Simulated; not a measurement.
# How the atoms sit in CdAs₂

CdAs₂ (space group I4₁22, No. 98), a = 7.857 Å and c = 4.613 Å. The picture shows the structure after relaxing cell and atoms with LDA.

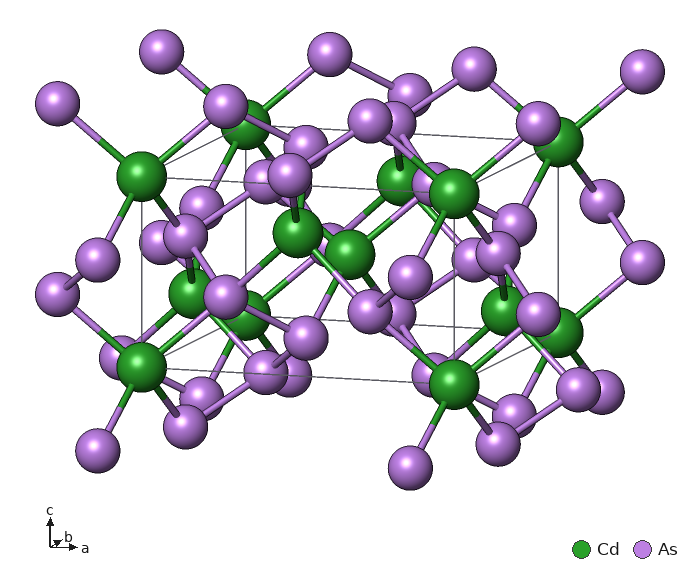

Thin lines mark the conventional cell. Atoms beyond the cell are drawn where they complete the neighbours of those inside.

Around each Cd lie four As, 2.66 Å away. Each As is bound to two As and two Cd. Taken together, the bonds run through the whole crystal in three dimensions.

With 4 formula units in a cell of 284.8 Å³ the density is 6.12 g/cm³.

Run time: 2.2 min on 4 threads of Intel Xeon at 2.50GHz (Skylake/Cascade Lake), shared host (cell relaxation, LDA, CdAs2, 6 atoms, k-mesh 8×8×8, cutoff 420 eV).
